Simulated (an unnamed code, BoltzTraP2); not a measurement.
# Carriers in CrO3, part 3 of 4

How do electrons and holes move in CrO3? Find the band edges, their curvature and the transport coefficients against doping.

unnamed code; DFT PBEsol, scalar-relativistic, plane waves, PAW.

So far, gap on the ground-state mesh (eV): step 2 (a first look on a coarse mesh) 1.60; step 3 (relaxing cell and atoms, k-mesh 6×6×6) 1.74; step 4 (relaxing cell and atoms, k-mesh 10×6×6, smearing width 0.02 eV) 1.62. The relaxed cell has a, b, c = 3.056, 7.209, 5.942 Å (conventional setting).

## 5. Tighter thresholds

The runs that follow take small differences, which need a base closer to rest than an ordinary relaxation gives.

Input file input.yaml:

```yaml
crystal:
  lattice:
    - [3.0563778745, 0.0, 0.0]
    - [0.0, 3.6044088071, 2.9710500118]
    - [0.0, -3.6044088071, 2.9710500118]
  atoms:
    - { symbol: Cr, position: [0.0, 0.8509670883, 0.8509670883] }
    - { symbol: O, position: [0.5, -0.0027881343, -0.0027881343] }
    - { symbol: O, position: [0.0, 0.5183423155, 0.8677577305] }
    - { symbol: O, position: [0.0, 0.8677577305, 0.5183423155] }
kpoints:
  mp_grid: { grid: [10, 6, 6] }
hamiltonian:
  xc: pbesol
scf:
  occupations: { method: fixed }
output:
  forces: true
  stress: true
  eigenvalues: true
relax:
  adjacent_minimum: "off"
  f_tol: 0.001
  max_steps: 60
  cell: { stress_tol: 0.01 }
```

Command:

```bash
$ dft run input.yaml --threads 2 --pin off --max-ram 5120MiB --backend cpu --events-out ev --progress --plain --runs-dir out
```

Numbers of over 12 decimals in the logs are rounded to 6 here.

The program printed:

```text
[...]
Crystal: 4 atoms, lattice volume = 65.461 Å³
Basis set: ecut = 420 eV, 1275 PW (Γ), exchange–correlation on 48×64×64 points (8 copies of the dense FFT grid, shifted against one another)
Bands: 20, of which v1, the nominal top of the filled ones, is band 16 counted from 1 (15 counted from 0)
Symmetry: 4 space group operations
[...]
k-points: 78 of 360 (time reversal used)
[...]
--- Relaxed structure (13 steps of the walk, 12 accepted, 5 SCFs on fresh bases) ---
[...]
cell:  # Å, volume = 65.6731 Å³
    - [3.057174, 0, 0]
    - [0, 3.582198, 2.998385]
    - [0, -3.582198, 2.998385]
  atoms:
    - { symbol: Cr, position: [0, 0.850608, 0.850608] }
    - { symbol: O, position: [0.500000, -0.00460923, -0.00460923] }
    - { symbol: O, position: [0, 0.518329, 0.869951] }
    - { symbol: O, position: [0, 0.869951, 0.518329] }
[key lines of the parts left out:]
SCF converged after 7 iterations
Free energy (F): -5030.398694 eV
Fermi energy:    0.828900 eV
P = ⅓ Tr σ = 0.0009 GPa (0.009 kbar)
```

The job ended after 46 s (2 threads of Intel Xeon 6975P-C (Granite Rapids), shared host; peak memory 0.48 GiB; 90 s of CPU time).

Relaxation path:

```tsv
step	energy less that of the first step (eV)	largest force component (eV/Å)	pressure (GPa)	volume (Å³)
1	0.0000	0.0025	0.01	65.46
2	0.0000	0.0013	0.01	65.47
3	0.0001	0.0014	0.00	65.49
4	0.0001	0.0008	0.00	65.48
5*	-0.0001	0.0007	0.00	65.48
6	0.0000	0.0022	0.00	65.51
7	0.0001	0.0343	0.02	65.53
8	0.0001	0.0003	0.00	65.52
9	0.0002	0.0007	0.00	65.55
10*	0.0000	0.0007	0.01	65.55
11	0.0002	0.0021	-0.01	65.61
12	0.0002	0.0012	0.01	65.61
13	0.0002	0.0000	0.00	65.62
14*	0.0000	0.0000	0.00	65.62
15	0.0001	0.0001	0.00	65.65
16*	0.0000	0.0001	0.00	65.65
17	0.0001	0.0002	0.00	65.67
18*	0.0000	0.0002	0.00	65.67
```

Relaxation steps marked * repeat the geometry before them on a plane-wave basis chosen anew for their cell, so energy and pressure can jump there. Relaxation step 7 was tried and not accepted.

The run keeps the 4 symmetry operations that it works with, so distortions that break them were not tested.

```tsv
conventional cell, symmetrised	before	after	change
a (Å)	3.056	3.057	+0.0 %
b (Å)	7.209	7.164	-0.6 %
c (Å)	5.942	5.997	+0.9 %
volume (Å³/atom)	16.37	16.42	+0.3 %
```

The atoms that moved most (Å, as changes of fractional coordinates times the final cell):

```tsv
atom	dx	dy	dz	length
O2	0.000	0.000	-0.011	0.011
O4	0.000	0.008	0.007	0.010
O3	0.000	-0.008	0.007	0.010
```

Final coordinates:

```cif
data_structure
_symmetry_space_group_name_H-M 'P 1'
_symmetry_Int_Tables_number 1
_cell_length_a 3.0572
_cell_length_b 4.6715
_cell_length_c 4.6715
_cell_angle_alpha 100.140
_cell_angle_beta 90.000
_cell_angle_gamma 90.000
_cell_volume 65.67
loop_
_atom_site_label
_atom_site_type_symbol
_atom_site_fract_x
_atom_site_fract_y
_atom_site_fract_z
_atom_site_occupancy
Cr1 Cr 0.00000 0.85061 0.85061 1
O2 O 0.50000 0.99539 0.99539 1
O3 O 0.00000 0.51833 0.86995 1
O4 O 0.00000 0.86995 0.51833 1
```

Numbers from this step:

```yaml
pressure: 8.57e-4 GPa
volume_per_atom: 16.42 Å³
gap_on_the_ground_state_mesh: 1.628 eV
direct_gap_on_the_ground_state_mesh: 2.145 eV
```

The cell grew by 0.3 % in volume. From the first step to the last the energy fell by 0.000 eV, across changes of basis, and the largest move was 0.011 Å (O2).

## 6. Bands over the whole zone

Transport needs the bands over the whole zone. They are solved at fixed density on 16×12×12 points, with empty bands.

Input file input.yaml:

```yaml
crystal:
  lattice:
    - [3.0571741073, 0.0, 0.0]
    - [0.0, 3.5821982099, 2.998385368]
    - [0.0, -3.5821982099, 2.998385368]
  atoms:
    - { symbol: Cr, position: [0.0, 0.8506081624, 0.8506081624] }
    - { symbol: O, position: [0.5, -0.0046092254, -0.0046092254] }
    - { symbol: O, position: [0.0, 0.5183292181, 0.8699508449] }
    - { symbol: O, position: [0.0, 0.8699508449, 0.5183292181] }
kpoints:
  mp_grid: { grid: [10, 6, 6] }
  band_path:
    path:
      - [[0.0, 0.0, 0.0], [0.0, 0.5, -0.5], [0.0, 0.57484777, -0.42515223]]
      - [[0.0, 0.42515223, 0.42515223], [0.0, 0.0, 0.0], [0.5, 0.0, 0.0], [0.5, 0.42515223, 0.42515223]]
      - [[0.5, 0.57484777, -0.42515223], [0.5, 0.5, -0.5], [0.0, 0.5, -0.5]]
      - [[0.0, 0.0, 0.0], [0.0, 0.5, 0.0], [0.5, 0.5, 0.0], [0.5, 0.0, 0.0], [0.5, 0.5, -0.5]]
    npoints: 8
hamiltonian:
  xc: pbesol
scf:
  occupations: { method: gaussian, width: 0.01 }
  n_extra_bands: 10
output:
  eigenvalues: true
  boltztrap: { nscf_kmesh: [16, 12, 12] }
checkpoint:
  read: start.run
  write: ck
  compress: false
  write_wavefunctions: false
  write_every: 100000
```

The program printed:

```text
Warning: checkpoint.read: basis.xc_grid differs: saved 2, current 1 (points along each axis for each point of the dense box; where the key is left out runs that use forces, runs that use the stress, dielectric runs by a finite field, finite-displacement phonons, runs of phonons.displacement_patterns under a GGA or a meta-GGA, phonons by method: dfpt, dielectric runs by the response, runs on support functions, runs on [...]
[...]
Crystal: 4 atoms, lattice volume = 65.673 Å³
Basis set: ecut = 420 eV, 1275 PW (Γ)
Bands: 26, of which v1, the nominal top of the filled ones, is band 16 counted from 1 (15 counted from 0)
Symmetry: 4 space group operations
[...]
k-points: 78 of 360 (time reversal used)
[...]
SCF iter   1: F=—  HF=-5030.398792 eV  |F-HF|=—  |Δ(HF+E_count)|=         —  Δρ=1.30e-6  dr2=4.18e-10  ethr=1.32e-7  ⟨swp⟩=3.0  Hψ=14334  notcnv=0
eigensolver tolerance schedule: the retry pair's looser diagonalisation over-reported the residual by 101025.27 of it (diagonalisation noise at an unbounded share of the residual, at the tolerance the schedule requests for it); recorded, not acted on — ethr = c·dr2/N_el stays at c = 1.0e-1
[...]
SCF iter   2: F=-5030.398792 eV  HF=-5030.398792 eV  |F-HF|=5.64e-10  |Δ(HF+E_count)|=   1.04e-7  Δρ=1.53e-6  dr2=1.30e-9  ethr=1.31e-12  ⟨swp⟩=5.1  Hψ=6223  notcnv=0
SCF 1 converged in 2 iterations: F = -5030.398792 eV  dr2 = 1.30e-9
[...]
NSCF: frozen V_eff on 92 k-points
[...]
SCF converged after 2 iterations
Free energy (F): -5030.398792 eV
[...]
Internal energy: -5030.398792 eV  (E = F + TS)
E sigma→0 (E₀):  -5030.398792 eV
Fermi energy:    1.642682 eV
[...]
--- Band table (eV; the first three rows and the last of 78) ---
  k-point 0: bands = [... 12 lower, -1.3954, -1.3722, -0.1789, 0.2690, 3.5252, 3.9664, 5.7638, 5.7963, ... 6 higher]
  k-point 1: bands = [... 12 lower, -1.3874, -1.0687, -0.1502, 0.3302, 3.5387, 3.9275, 5.7413, 5.7813, ... 6 higher]
  k-point 2: bands = [... 12 lower, -1.4157, -0.6929, -0.0953, 0.4540, 3.5668, 3.8491, 5.7486, 5.7509, ... 6 higher]
  k-point 77: bands = [... 12 lower, -1.7027, -0.4781, 0.5048, 0.7340, 2.8793, 3.2238, 3.9030, 5.6549, ... 6 higher]
```

It took 12 s on 2 threads; peak memory 0.58 GiB; 24 s of CPU time.

This step gave:

```
free energy : -5030.3988 eV
```

The electronic bands at the labelled points (eV, zero at the Fermi level of the run; v1 is the highest filled band, c1 the lowest empty one):

```tsv
point	v4	v3	v2	v1	c1	c2	c3	c4
Γ	-3.04	-3.02	-1.82	-1.37	1.88	2.32	4.12	4.15
Y	-2.62	-1.98	-1.60	-0.85	1.94	1.99	4.03	4.17
F0	-2.63	-2.02	-1.61	-0.88	1.96	1.98	4.04	4.17
jump to Δ0	-2.63	-2.02	-1.61	-0.88	1.96	1.98	4.04	4.17
Γ	-3.04	-3.02	-1.82	-1.37	1.88	2.32	4.12	4.15
Z	-2.83	-2.29	-1.87	-1.68	0.81	1.44	2.74	3.33
B0	-3.32	-2.13	-1.18	-0.95	1.22	1.57	2.29	4.00
jump to G0	-3.32	-2.13	-1.18	-0.95	1.22	1.57	2.29	4.00
T	-3.35	-2.12	-1.14	-0.91	1.24	1.58	2.26	4.01
Y	-2.62	-1.98	-1.60	-0.85	1.94	1.99	4.03	4.17
jump to Γ	-3.04	-3.02	-1.82	-1.37	1.88	2.32	4.12	4.15
S	-3.07	-2.20	-1.71	-1.13	1.94	2.17	4.09	4.12
R	-3.16	-2.25	-1.46	-1.29	1.00	1.52	2.50	3.52
Z	-2.83	-2.29	-1.87	-1.68	0.81	1.44	2.74	3.33
T	-3.35	-2.12	-1.14	-0.91	1.24	1.58	2.26	4.01
```

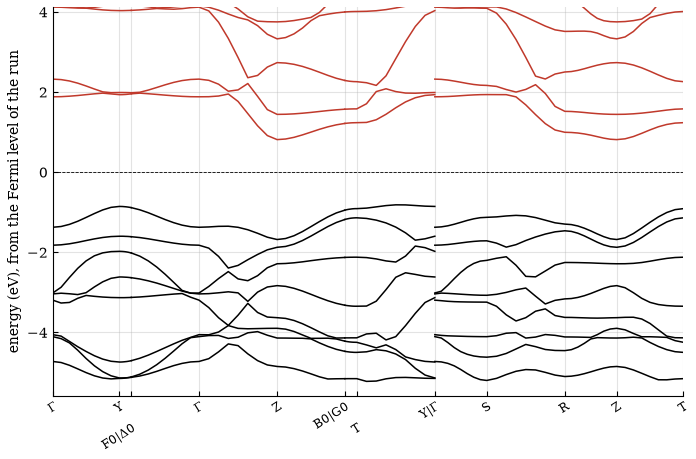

Electronic bands along the path; lines of filled and empty bands in two colours.

On this path the gap is indirect, 1.63 eV, with the valence top between T and Y and the conduction bottom at Z. The least direct gap is 2.14 eV.

## 7. Search between mesh points

An extremum need not lie on a mesh point. Small steps around each candidate give slope and curvature, and a Newton step moves towards the true extremum.

input.yaml, the sections that differ from step 6:

```yaml
kpoints:
  mp_grid: { grid: [10, 6, 6] }
output:
  eigenvalues: true
  eigenstates:
    kpoints:
      - [0.25, -0.5, -0.5]
      - [0.277700889, -0.5, -0.5]
      - [0.25, -0.467541895, -0.532458105]
      - [0.25, -0.472831792, -0.472831792]
      - [0.269587487, -0.477048654, -0.522951346]
      - [0.269587487, -0.522951346, -0.477048654]
      - [0.269587487, -0.480789176, -0.480789176]
      - [0.269587487, -0.519210824, -0.519210824]
      - [0.25, -0.45783783, -0.503740522]
      - [0.25, -0.496259478, -0.54216217]
      - [0.222299111, -0.5, -0.5]
      - [0.25, -0.532458105, -0.467541895]
      - [0.25, -0.527168208, -0.527168208]
      - [0.230412513, -0.522951346, -0.477048654]
      - [0.230412513, -0.477048654, -0.522951346]
      - [0.230412513, -0.519210824, -0.519210824]
      - [0.230412513, -0.480789176, -0.480789176]
      - [0.25, -0.54216217, -0.496259478]
      - [0.25, -0.503740522, -0.45783783]
# crystal, hamiltonian, scf, checkpoint: as in step 6
```

The program printed:

```text
[...]
Crystal: 4 atoms, lattice volume = 65.673 Å³
Basis set: ecut = 420 eV, 1275 PW (Γ)
Bands: 26, of which v1, the nominal top of the filled ones, is band 16 counted from 1 (15 counted from 0)
Symmetry: 4 space group operations
[...]
k-points: 78 of 360 (time reversal used)
[...]
SCF iter   2: F=-5030.398792 eV  HF=-5030.398792 eV  |F-HF|=5.64e-10  |Δ(HF+E_count)|=   1.04e-7  Δρ=1.53e-6  dr2=1.30e-9  ethr=1.31e-12  ⟨swp⟩=5.1  Hψ=6223  notcnv=0
SCF 1 converged in 2 iterations: F = -5030.398792 eV  dr2 = 1.30e-9
[...]
SCF converged after 2 iterations
Free energy (F): -5030.398792 eV
[...]
Internal energy: -5030.398792 eV  (E = F + TS)
E sigma→0 (E₀):  -5030.398792 eV
Fermi energy:    1.642682 eV
[...]
--- Band table (eV; the first three rows and the last of 78) ---
  k-point 0: bands = [... 12 lower, -1.3954, -1.3722, -0.1789, 0.2690, 3.5252, 3.9664, 5.7638, 5.7963, ... 6 higher]
  k-point 1: bands = [... 12 lower, -1.3874, -1.0687, -0.1502, 0.3302, 3.5387, 3.9275, 5.7413, 5.7813, ... 6 higher]
  k-point 2: bands = [... 12 lower, -1.4157, -0.6929, -0.0953, 0.4540, 3.5668, 3.8491, 5.7486, 5.7509, ... 6 higher]
  k-point 77: bands = [... 12 lower, -1.7027, -0.4781, 0.5048, 0.7340, 2.8793, 3.2238, 3.9030, 5.6549, ... 6 higher]
```

Run time: 2.6 s. Hardware: 2 threads; peak memory 0.47 GiB; 5 s of CPU time.

## 8. Search between mesh points

input.yaml, the sections that differ from step 7:

```yaml
output:
  eigenvalues: true
  eigenstates:
    kpoints:
      - [0.226602292, -0.5, -0.5]
      - [0.235835922, -0.5, -0.5]
      - [0.226602292, -0.489180632, -0.510819368]
      - [0.226602292, -0.490943931, -0.490943931]
      - [0.233131454, -0.492349551, -0.507650449]
      - [0.233131454, -0.507650449, -0.492349551]
      - [0.233131454, -0.493596392, -0.493596392]
      - [0.233131454, -0.506403608, -0.506403608]
      - [0.226602292, -0.485945943, -0.501246841]
      - [0.226602292, -0.498753159, -0.514054057]
      - [0.217368662, -0.5, -0.5]
      - [0.226602292, -0.510819368, -0.489180632]
      - [0.226602292, -0.509056069, -0.509056069]
      - [0.22007313, -0.507650449, -0.492349551]
      - [0.22007313, -0.492349551, -0.507650449]
      - [0.22007313, -0.506403608, -0.506403608]
      - [0.22007313, -0.493596392, -0.493596392]
      - [0.226602292, -0.514054057, -0.498753159]
      - [0.226602292, -0.501246841, -0.485945943]
# crystal, kpoints, hamiltonian, scf, checkpoint: as in step 7
```

The program printed:

```text
[...]
Crystal: 4 atoms, lattice volume = 65.673 Å³
Basis set: ecut = 420 eV, 1275 PW (Γ)
Bands: 26, of which v1, the nominal top of the filled ones, is band 16 counted from 1 (15 counted from 0)
Symmetry: 4 space group operations
[...]
k-points: 78 of 360 (time reversal used)
[...]
--- Band table (eV; the first three rows and the last of 78) ---
  k-point 0: bands = [... 12 lower, -1.3954, -1.3722, -0.1789, 0.2690, 3.5252, 3.9664, 5.7638, 5.7963, ... 6 higher]
  k-point 1: bands = [... 12 lower, -1.3874, -1.0687, -0.1502, 0.3302, 3.5387, 3.9275, 5.7413, 5.7813, ... 6 higher]
  k-point 2: bands = [... 12 lower, -1.4157, -0.6929, -0.0953, 0.4540, 3.5668, 3.8491, 5.7486, 5.7509, ... 6 higher]
  k-point 77: bands = [... 12 lower, -1.7027, -0.4781, 0.5048, 0.7340, 2.8793, 3.2238, 3.9030, 5.6549, ... 6 higher]
[key lines of the parts left out:]
SCF converged after 2 iterations
Free energy (F): -5030.398792 eV
Fermi energy:    1.642682 eV
```

Elapsed: 2.7 s, on 2 threads; peak memory 0.46 GiB.

## 9. Effective masses

The curvature is taken from levels at small steps around each extremum, in 13 directions and at two step lengths.

input.yaml, the sections that differ from step 8:

```yaml
output:
  eigenvalues: true
  eigenstates:
    kpoints:
      - [-0.5, 0.0, 0.0]
      - [-0.496107485, 0.0, 0.0]
      - [-0.5, 0.004560996, -0.004560996]
      - [-0.5, 0.003817663, 0.003817663]
      - [-0.497247576, 0.003225111, -0.003225111]
      - [-0.497247576, -0.003225111, 0.003225111]
      - [-0.497247576, 0.002699495, 0.002699495]
      - [-0.497247576, -0.002699495, -0.002699495]
      [... 98 more points cut here ...]
# crystal, kpoints, hamiltonian, scf, checkpoint: as in step 8
```

The program printed:

```text
[...]
Crystal: 4 atoms, lattice volume = 65.673 Å³
Basis set: ecut = 420 eV, 1275 PW (Γ)
Bands: 26, of which v1, the nominal top of the filled ones, is band 16 counted from 1 (15 counted from 0)
Symmetry: 4 space group operations
[...]
k-points: 78 of 360 (time reversal used)
[...]
SCF iter   2: F=-5030.398792 eV  HF=-5030.398792 eV  |F-HF|=5.64e-10  |Δ(HF+E_count)|=   1.04e-7  Δρ=1.53e-6  dr2=1.30e-9  ethr=1.31e-12  ⟨swp⟩=5.1  Hψ=6223  notcnv=0
SCF 1 converged in 2 iterations: F = -5030.398792 eV  dr2 = 1.30e-9
[...]
SCF converged after 2 iterations
Free energy (F): -5030.398792 eV
[...]
Internal energy: -5030.398792 eV  (E = F + TS)
E sigma→0 (E₀):  -5030.398792 eV
Fermi energy:    1.642682 eV
[...]
--- Band table (eV; the first three rows and the last of 78) ---
  k-point 0: bands = [... 12 lower, -1.3954, -1.3722, -0.1789, 0.2690, 3.5252, 3.9664, 5.7638, 5.7963, ... 6 higher]
  k-point 1: bands = [... 12 lower, -1.3874, -1.0687, -0.1502, 0.3302, 3.5387, 3.9275, 5.7413, 5.7813, ... 6 higher]
  k-point 2: bands = [... 12 lower, -1.4157, -0.6929, -0.0953, 0.4540, 3.5668, 3.8491, 5.7486, 5.7509, ... 6 higher]
  k-point 77: bands = [... 12 lower, -1.7027, -0.4781, 0.5048, 0.7340, 2.8793, 3.2238, 3.9030, 5.6549, ... 6 higher]
```

The job ended after 4.7 s (2 threads; peak memory 0.44 GiB).

Numbers from this step:

```
gap                             : 1.626 eV
least direct gap at the extrema : 2.484 eV
```

Principal masses from central differences at 0.008 and 0.03 1/Å; none where several bands meet, where no mass tensor could be fitted or where the gap at the point is too small for a parabola. Band extrema:

```tsv
band	point	k1	k2	k3	valleys in the zone	degeneracy	E - E_VBM (eV)	direct gap there (eV)	m1 (m_e)	m2 (m_e)	m3 (m_e)	DOS mass of one valley (m_e)	conductivity mass (m_e)	non-parabolicity (1/eV)
conduction	Z	-0.5	0	0	1	1	1.626	2.494	0.581	2.2	3.11	1.58	1.2	-
valence	(0.22,-0.5,0.5)	0.2247	-0.5	-0.5	2	1	0	2.484	1.73	2.72	5.47	2.95	2.66	-
```

Cartesian directions of the cell. Directional masses, by row:

```tsv
band	point	branch from the edge	offset from the edge (eV)	m along 100 (m_e)	m along 010 (m_e)	m along 001 (m_e)	m along 110 (m_e)	m along 101 (m_e)	m along 011 (m_e)	m along 111 (m_e)
conduction	Z	1	0	0.581	2.2	3.17	0.922	0.978	2.56	1.2
valence	(0.22,-0.5,0.5)	1	0	5.22	1.64	2.59	2.66	3.53	2.18	2.73
```

The refined gap is 1.626 eV, within a few meV of the value on the ground-state mesh.

(Part 3 of 4 ends here.)

[Launcher and loader lines and one remark on files are left out of these logs.]

[Logs are printed without paths, hosts, clocks, repeated set-up lines and the standing remarks that a program may print on its own settings, such as how far it seeks lower states.]

[Hosts, paths, dates, database ids (printed as entryN), source tags and the programs' standing remarks are cut or masked in the printed files.]
